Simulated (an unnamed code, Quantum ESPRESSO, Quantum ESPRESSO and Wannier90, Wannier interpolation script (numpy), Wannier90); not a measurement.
# GaSb: intrinsic spin Hall effect

Aim: the intrinsic spin Hall conductivity of GaSb and its change with filling.

Main program and level: Quantum ESPRESSO and Wannier90; PBE, plane waves, spinors with spin–orbit coupling; Wannier interpolation.

The database entry behind the starting cell differs from later determinations by our own check (about 0.4 % long), so it need not match the best structure at ambient conditions.

## (1) The structure

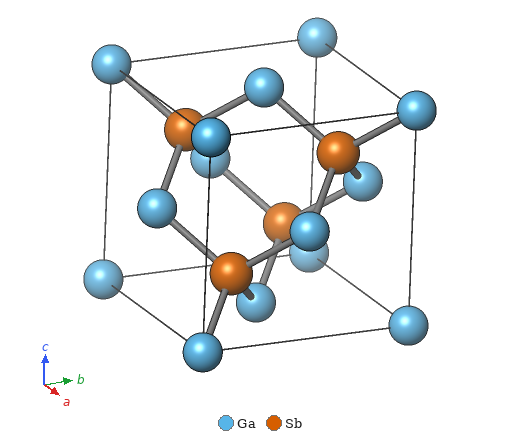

The cell as given, slightly off an axis (gallium blue, antimony orange). This picture shows the conventional cell, with its axes. Bonds to atoms that aren't drawn are left out. Some periodic images of atoms are drawn too.

The cell is taken from the Crystallography Open Database. 

## (2) SCF on spinors

Without spin–orbit coupling the spin Hall conductivity of a non-magnetic crystal vanishes, so the run uses two-component states. It also sets the energy scale for the windows of the Wannier step.

File scf.in:

```
&control
  calculation = 'scf', prefix = 'w', outdir = './tmp', pseudo_dir = './pseudo'
/
&system
  ibrav = 0, nat = 2, ntyp = 2
  ecutwfc = 68
  occupations = 'smearing', smearing = 'fd', degauss = 0.003675
  nbnd = 39
  noncolin = .true., lspinorb = .true.
/
&electrons
  conv_thr = 1e-09, mixing_beta = 0.4, mixing_mode = 'local-TF', electron_maxstep = 100
/
CELL_PARAMETERS angstrom
 0.00000000 3.05900000 3.05900000
 3.05900000 0.00000000 3.05900000
 3.05900000 3.05900000 0.00000000
ATOMIC_SPECIES
 Ga 1.0 Ga.upf
 Sb 1.0 Sb.upf
ATOMIC_POSITIONS crystal
 Ga 0.00000000 0.00000000 0.00000000
 Sb 0.25000000 0.25000000 0.25000000
K_POINTS automatic
 4 4 4 0 0 0
```

Run with:

```sh
> OMP_NUM_THREADS=1 mpirun -n 2 pw.x -nk 2 -in scf.in > scf.out
```

The log of the run:

```text
[excerpt: banner, timings and solver notes left out]
Program PWSCF v.7.5 starts
     bravais-lattice index     =            0
     lattice parameter (alat)  =       8.1751  a.u.
     unit-cell volume          =     386.3359 (a.u.)^3
     number of atoms/cell      =            2
     number of atomic types    =            2
     number of electrons       =        28.00
     number of Kohn-Sham states=           39
     kinetic-energy cutoff     =      68.0000  Ry
     charge density cutoff     =     272.0000  Ry
     scf convergence threshold =      1.0E-09
     mixing beta               =       0.4000
     number of iterations used =            8  local-TF  mixing
     Exchange-correlation= PBE
                           (   1   4   3   4   0   0   0)
     Non magnetic calculation with spin-orbit
     celldm(1)=   8.175105  celldm(2)=   0.000000  celldm(3)=   0.000000
     celldm(4)=   0.000000  celldm(5)=   0.000000  celldm(6)=   0.000000
     crystal axes: (cart. coord. in units of alat)
               a(1) = (   0.000000   0.707107   0.707107 )
               a(2) = (   0.707107   0.000000   0.707107 )
               a(3) = (   0.707107   0.707107   0.000000 )
     reciprocal axes: (cart. coord. in units 2 pi/alat)
               b(1) = ( -0.707107  0.707107  0.707107 )
               b(2) = (  0.707107 -0.707107  0.707107 )
               b(3) = (  0.707107  0.707107 -0.707107 )
     PseudoPot. # 1 for Ga read from file:
     ./pseudo/Ga.upf
     Pseudo is Norm-conserving + core correction, Zval = 13.0
     Generated using ONCVPSP code by D. R. Hamann
     PseudoPot. # 2 for Sb read from file:
     ./pseudo/Sb.upf
     Pseudo is Norm-conserving + core correction, Zval = 15.0
     Generated using ONCVPSP code by D. R. Hamann
     atomic species   valence    mass     pseudopotential
     Ga               13.00     1.00000     Ga( 1.00)
     Sb               15.00     1.00000     Sb( 1.00)
     24 Sym. Ops. (no inversion) found
   Cartesian axes
     site n.     atom                  positions (alat units)
         1        Ga     tau(   1) = (   0.0000000   0.0000000   0.0000000  )
         2        Sb     tau(   2) = (   0.3535534   0.3535534   0.3535534  )
     number of k points=     8  Fermi-Dirac smearing, width (Ry)=  0.0037
                       cart. coord. in units 2pi/alat
        k(    1) = (   0.0000000   0.0000000   0.0000000), wk =   0.0156250
        k(    2) = (   0.1767767   0.1767767  -0.1767767), wk =   0.1250000
[... cut ...]
   -19.8709 -19.8708  -6.9509  -6.9373  -6.9252  -6.9185  -6.5117  -6.4851
    -6.4685  -6.4661  -6.4547  -6.4537  -1.1772  -1.1758   2.1570   2.2358
     5.1539   5.3532   6.3620   6.3902   9.9384   9.9858  12.2238  12.3829
    13.5520  13.5715  14.2182  14.2229  17.4733  17.4837  18.5841
          k = 0.0000-0.3536 0.3536 (  3651 PWs)   bands (ev):
   -21.1156 -21.1156 -21.1145 -21.1140 -19.8827 -19.8819 -19.8734 -19.8729
   -19.8710 -19.8708  -6.9478  -6.9373  -6.9251  -6.9203  -6.5092  -6.4812
    -6.4745  -6.4671  -6.4553  -6.4530  -1.6009  -1.5976   2.7808   2.8883
     5.0367   5.2586   7.1222   7.1442  10.3175  10.3995  12.8593  12.9681
    13.0758  13.1947  13.3877  13.5297  15.4856  15.5024  16.9919
          k =-0.7071 0.0000 0.0000 (  3692 PWs)   bands (ev):
   -21.1158 -21.1158 -21.1145 -21.1145 -19.8828 -19.8828 -19.8726 -19.8726
   -19.8711 -19.8711  -6.9462  -6.9462  -6.9216  -6.9216  -6.5021  -6.5021
    -6.4616  -6.4616  -6.4561  -6.4561  -0.6470  -0.6470   1.5469   1.5469
     5.6516   5.6516   5.9056   5.9056   9.2752   9.2752   9.6166   9.6166
    16.9222  16.9222  17.1847  17.1847  18.5127  18.5127  19.2418
          k =-0.7071 0.3536 0.0000 (  3676 PWs)   bands (ev):
   -21.1160 -21.1151 -21.1145 -21.1144 -19.8830 -19.8817 -19.8723 -19.8719
   -19.8716 -19.8716  -6.9568  -6.9384  -6.9216  -6.9161  -6.5198  -6.4771
    -6.4715  -6.4653  -6.4562  -6.4520  -0.6061  -0.5996   1.6245   1.7383
     4.8148   5.1409   5.2476   5.2638  11.8269  12.2139  12.6879  12.7340
    12.7407  12.8342  13.1388  13.1497  18.1198  18.5394  18.5634
     the Fermi energy is     8.5852 ev
!    total energy              =    -334.77207503 Ry
     estimated scf accuracy    <          6.9E-11 Ry
     smearing contrib. (-TS)   =      -0.00022353 Ry
     internal energy E=F+TS    =    -334.77185150 Ry
     The total energy is F=E-TS. E is the sum of the following terms:
     one-electron contribution =    -165.20705215 Ry
     hartree contribution      =     101.06191263 Ry
     xc contribution           =     -87.32703621 Ry
     ewald contribution        =    -183.29967577 Ry
     convergence has been achieved in  10 iterations
     XML data file, charge density, pseudopotentials, collected wavefunctions
     Called by init_run:
     Called by electrons:
     Called by c_bands:
     Called by *egterg:
     Called by h_psi:
                                        0.00s GPU  (     192 calls)
     General routines
     Parallel routines
=------------------------------------------------------------------------------=
   JOB DONE.
=------------------------------------------------------------------------------=
=------------------------------------------------------------------------------=
   JOB DONE.
=------------------------------------------------------------------------------=
```

It took 23 s on 2 MPI ranks of Arm Neoverse V2, shared host; 45 s of CPU time.

Read from the output:

```yaml
fermi_energy: 8.585 eV
```

The run, held to time reversal, converged; its Fermi energy lies at 8.59 eV on this program's zero.

## (3) Reference path

A path that lies mostly off the mesh serves as the test of the interpolation.

File bands.in:

```
&control
  calculation = 'bands', prefix = 'w', outdir = './tmp', pseudo_dir = './pseudo', verbosity = 'low'
/
&system
  ibrav = 0, nat = 2, ntyp = 2
  ecutwfc = 68
  occupations = 'smearing', smearing = 'fd', degauss = 0.003675
  nbnd = 39
  noncolin = .true., lspinorb = .true.
/
&electrons
  conv_thr = 1e-09, mixing_beta = 0.4, mixing_mode = 'local-TF', electron_maxstep = 100, diago_full_acc = .true.
/
CELL_PARAMETERS angstrom
 0.00000000 3.05900000 3.05900000
 3.05900000 0.00000000 3.05900000
 3.05900000 3.05900000 0.00000000
ATOMIC_SPECIES
 Ga 1.0 Ga.upf
 Sb 1.0 Sb.upf
ATOMIC_POSITIONS crystal
 Ga 0.00000000 0.00000000 0.00000000
 Sb 0.25000000 0.25000000 0.25000000
K_POINTS crystal_b
6
 0.00000000 0.00000000 0.00000000 10
 -0.50000000 -0.50000000 0.00000000 10
 -0.37500000 -0.37500000 0.25000000 10
 -0.37500000 0.00000000 0.37500000 10
 0.00000000 0.00000000 0.00000000 10
 -0.00000000 -0.00000000 0.50000000 10
```

Run with:

```sh
> OMP_NUM_THREADS=1 mpirun -n 2 pw.x -nk 2 -in bands.in > bands.out
```

The log of the run:

```text
[excerpt: banner, timings and solver notes left out]
[banner, memory and clock lines left out]
     bravais-lattice index     =            0
     lattice parameter (alat)  =       8.1751  a.u.
     unit-cell volume          =     386.3359 (a.u.)^3
     number of atoms/cell      =            2
     number of atomic types    =            2
     number of electrons       =        28.00
     number of Kohn-Sham states=           39
     kinetic-energy cutoff     =      68.0000  Ry
     charge density cutoff     =     272.0000  Ry
     Exchange-correlation= PBE
[...]
12.1766  12.1788  14.9110  14.9110  17.1380  17.1380  17.9274
          k = 0.3536 0.3536-0.3536 (  3648 PWs)   bands (ev):
   -21.1157 -21.1157 -21.1141 -21.1141 -19.8823 -19.8823 -19.8740 -19.8740
   -19.8699 -19.8699  -6.9366  -6.9366  -6.9295  -6.9295  -6.4934  -6.4934
    -6.4743  -6.4743  -6.4522  -6.4522  -1.4774  -1.4774   1.9917   1.9917
     6.9930   6.9930   7.4025   7.4025   8.7738   8.7738  12.0543  12.0543
    12.1699  12.1699  14.8845  14.8845  17.7132  17.7132  18.3571
     XML data file, pseudopotentials, collected wavefunctions
                                        0.00s GPU  (    1880 calls)
                                        0.00s GPU  (    1880 calls)
```

Elapsed: 2 min, on 2 MPI ranks.

## (4) States on the Wannier mesh

This interface needs every point of a uniform mesh, without symmetry, and many empty states for the outer window.

File nscf.in:

```
&control
  calculation = 'nscf', prefix = 'w', outdir = './tmp', pseudo_dir = './pseudo', verbosity = 'low'
/
&system
  ibrav = 0, nat = 2, ntyp = 2
  ecutwfc = 68
  occupations = 'smearing', smearing = 'fd', degauss = 0.003675
  nbnd = 46
  noncolin = .true., lspinorb = .true.
  nosym = .true., noinv = .true.
/
&electrons
  conv_thr = 1e-09, mixing_beta = 0.4, mixing_mode = 'local-TF', electron_maxstep = 100, diago_full_acc = .true.
/
CELL_PARAMETERS angstrom
 0.00000000 3.05900000 3.05900000
 3.05900000 0.00000000 3.05900000
 3.05900000 3.05900000 0.00000000
ATOMIC_SPECIES
 Ga 1.0 Ga.upf
 Sb 1.0 Sb.upf
ATOMIC_POSITIONS crystal
 Ga 0.00000000 0.00000000 0.00000000
 Sb 0.25000000 0.25000000 0.25000000
K_POINTS crystal
64
 0.0000000000 0.0000000000 0.0000000000 0.01562500
 0.0000000000 0.0000000000 0.2500000000 0.01562500
 0.0000000000 0.0000000000 0.5000000000 0.01562500
 ... (the rest of the uniform mesh)
```

Run with:

```sh
> OMP_NUM_THREADS=1 mpirun -n 2 pw.x -nk 2 -in nscf.in > nscf.out
```

The log of the run:

```text
[excerpt: banner, timings and solver notes left out]
[banner, memory and clock lines left out]
     bravais-lattice index     =            0
     lattice parameter (alat)  =       8.1751  a.u.
     unit-cell volume          =     386.3359 (a.u.)^3
     number of atoms/cell      =            2
     number of atomic types    =            2
     number of electrons       =        28.00
     number of Kohn-Sham states=           46
     kinetic-energy cutoff     =      68.0000  Ry
     charge density cutoff     =     272.0000  Ry
[...]
-19.8720 -19.8719  -6.9340  -6.9340  -6.9337  -6.9287  -6.4944  -6.4944
    -6.4688  -6.4688  -6.4602  -6.4550  -2.4896  -2.4896   4.3277   4.3277
     7.4368   7.4368   7.8617   7.8619   9.1790   9.1790  11.9193  11.9193
    12.0868  12.0969  13.5924  13.5924  15.6199  15.6199  16.0195  16.0195
    16.0351  16.0604  18.1589  18.1589  21.6056  21.6056
     the Fermi energy is     8.5852 ev
     (compare with:     8.5852 eV, computed in scf)
     XML data file, pseudopotentials, collected wavefunctions
                                        0.00s GPU  (    1794 calls)
                                        0.00s GPU  (    1794 calls)
```

The job ended after 3 min (2 MPI ranks).

## (5) Overlaps, projections and spin matrices

Overlaps between neighbouring points give spreads and the position operator; the spin matrices serve the spin current.

File pw2wan.in:

```
&inputpp
  outdir = './tmp', prefix = 'w', seedname = 'w'
  write_mmn = .true., write_amn = .true., write_spn = .true., spn_formatted = .true.
/
```

Run with:

```sh
> OMP_NUM_THREADS=1 mpirun -n 2 pw2wannier90.x -in pw2wan.in > pw2wannier90.out
```

The log of the run:

```text
[excerpt: banner, timings and solver notes left out]
[banner, memory and clock lines left out]
     Reading nscf_save data
     ./tmp/w.save/
     IMPORTANT: XC functional enforced from input :
     Exchange-correlation= PBE
                           (   1   4   3   4   0   0   0)
     Any further DFT definition will be discarded
     Please, verify this is what you really want
     Reading collected, re-writing distributed wavefunctions
      Spin CASE ( non-collinear )
  Wannier mode is: standalone
  -----------------
  *** Reading nnkp
  -----------------
[...]
0.000000    0.000000    0.000000  1  1  1    1.000000
[... cut ...]
  *** Compute  A projections
  Number of local k points =       64
  AMN calculated
  ---------------
  *** Compute  M
  ---------------
  Number of local k points =       64
  MMN calculated
  ------------------
  *** Compute  Spin
  ------------------
  Number of local k points =       64
  SPIN calculated
  *** Orbital terms are not computed
  *** SHC terms are not computed
  ----------------
  *** Write bands
  ----------------
  *** Plot info is not printed
  *** Parity info is not printed
  ------------
  *** Stop pp
  ------------
     Internal routines:
     Internal routines:
```

Run time: 26 s. Hardware: 2 MPI ranks.

## (6) Wannier90

Wannier90 first disentangles the subspace, then fixes the gauge.

File w.win:

```
num_wann = 16
num_bands = 26
exclude_bands = 1-20
dis_win_max = 17.89
dis_froz_max = 11.11
dis_num_iter = 200
dis_conv_tol = 1e-7
dis_mix_ratio = 0.8
num_iter = 200
conv_tol = 1e-6
conv_window = 4
num_print_cycles = 50
guiding_centres = true
spinors = true
spn_formatted = true
write_u_matrices = true
begin projections
f=0.000000,0.000000,0.000000:s;p
f=0.250000,0.250000,0.250000:s;p
end projections
begin unit_cell_cart
ang
 0.00000000 3.05900000 3.05900000
 3.05900000 0.00000000 3.05900000
 3.05900000 3.05900000 0.00000000
end unit_cell_cart
begin atoms_frac
Ga 0.00000000 0.00000000 0.00000000
Sb 0.25000000 0.25000000 0.25000000
end atoms_frac
mp_grid = 4 4 4
begin kpoints
 0.0000000000 0.0000000000 0.0000000000
 0.0000000000 0.0000000000 0.2500000000
 0.0000000000 0.0000000000 0.5000000000
 ... (the rest of the uniform mesh)
end kpoints
```

Run with:

```sh
> OMP_NUM_THREADS=1 mpirun -n 2 wannier90.x w > wannier90.out
```

The log of the run:

```text
[excerpt: banners, tables of k-points and intermediate centres left out]
                                    SYSTEM
                                    ------
                              Lattice Vectors (Ang)
                    a_1     0.000000   3.059000   3.059000
                    a_2     3.059000   0.000000   3.059000
                    a_3     3.059000   3.059000   0.000000
                   Unit Cell Volume:      57.24907  (Ang^3)
                        Reciprocal-Space Vectors (Ang^-1)
                    b_1    -1.027000   1.027000   1.027000
                    b_2     1.027000  -1.027000   1.027000
                    b_3     1.027000   1.027000  -1.027000
 *----------------------------------------------------------------------------*
 |   Site       Fractional Coordinate          Cartesian Coordinate (Ang)     |
 +----------------------------------------------------------------------------+
 | ga   1   0.00000   0.00000   0.00000   |    0.00000   0.00000   0.00000    |
 | sb   1   0.25000   0.25000   0.25000   |    1.52950   1.52950   1.52950    |
 *----------------------------------------------------------------------------*
                                ------------
                                K-POINT GRID
                                ------------
             Grid size =  4 x  4 x  4      Total points =   64
 *---------------------------------- MAIN ------------------------------------*
 |  Number of Wannier Functions               :                16             |
 |  Number of Objective Wannier Functions     :                16             |
 |  Number of input Bloch states              :                26             |
[... cut ...]
 |  Iter     Omega_I(i-1)      Omega_I(i)      Delta (frac.)    Time   |<-- DIS
 +---------------------------------------------------------------------+<-- DIS
[... further iterations ...]
             <<<      Delta < 1.000E-07  over  3 iterations     >>>
             <<< Disentanglement convergence criteria satisfied >>>
        Final Omega_I    30.38313567 (Ang^2)
 +----------------------------------------------------------------------------+
 Writing checkpoint file w.chk... done
 *------------------------------- WANNIERISE ---------------------------------*
[... further iterations ...]
 +--------------------------------------------------------------------+<-- CONV
 Initial State
      0     0.476E+02     0.0000000000       47.6050956605  <-- CONV
      1    -0.640E+00     0.8282106955       46.9653021139  <-- CONV
             <<<     Delta < 1.000E-06  over  4 iterations     >>>
             <<< Wannierisation convergence criteria satisfied >>>
 Final State
  WF centre and spread    1  (  0.000000,  0.000000,  0.000000 )     1.76784583
  WF centre and spread    2  ( -0.000000, -0.000000, -0.000000 )     1.76784583
  WF centre and spread    3  ( -0.000000,  0.000000, -0.000000 )     3.55978124
  WF centre and spread    4  (  0.000000, -0.000000,  0.000000 )     3.55978124
  WF centre and spread    5  ( -0.000000, -0.000000,  0.000000 )     3.56006268
  WF centre and spread    6  (  0.000000, -0.000000, -0.000000 )     3.56006268
  WF centre and spread    7  (  0.000000, -0.000000, -0.000000 )     3.56006268
  WF centre and spread    8  (  0.000000,  0.000000,  0.000000 )     3.56006267
  WF centre and spread    9  (  1.529500,  1.529500,  1.529500 )     1.63758997
  WF centre and spread   10  (  1.529500,  1.529500,  1.529500 )     1.63758997
  WF centre and spread   11  (  1.529500,  1.529500,  1.529500 )     3.08889871
  WF centre and spread   12  (  1.529500,  1.529500,  1.529500 )     3.08889870
  WF centre and spread   13  (  1.529500,  1.529500,  1.529500 )     3.08861206
  WF centre and spread   14  (  1.529500,  1.529500,  1.529500 )     3.08861206
  WF centre and spread   15  (  1.529500,  1.529500,  1.529500 )     3.08861207
  WF centre and spread   16  (  1.529500,  1.529500,  1.529500 )     3.08861207
  Sum of centres and spreads ( 12.236000, 12.236000, 12.236000 )    46.70293045
         Spreads (Ang^2)       Omega I      =    30.383135670
        ================       Omega D      =     0.217548728
                               Omega OD     =    16.102246058
    Final Spread (Ang^2)       Omega Total  =    46.702930455
 Writing checkpoint file w.chk... done
 *---------------------------------------------------------------------------*
 |                               PLOTTING                                    |
 *---------------------------------------------------------------------------*
 All done: wannier90 exiting
```

This step gave:

```
gauge-invariant spread : 30.38 Å²
diagonal spread        : 0.2175 Å²
off-diagonal spread    : 16.10 Å²
total spread           : 46.70 Å²
```

(Continued in part 2 of 2.)

[Logs and program files are shortened in this print: banners, set-up blocks, solver, clock and traceback lines can be left out without a mark of their own.]

[Logs are printed without paths, hosts, clocks, repeated set-up lines and the standing remarks that a program may print on its own settings, such as how far it seeks lower states.]

[Hosts, paths, dates, database ids (printed as entryN), source tags and the programs' standing remarks are cut or masked in the printed files.]

[Where a cell is said to come from a database of computed structures, the database is the Materials Project.]

[Lattice constants of own cells that a recipe calls measured were typed without a cited source.]
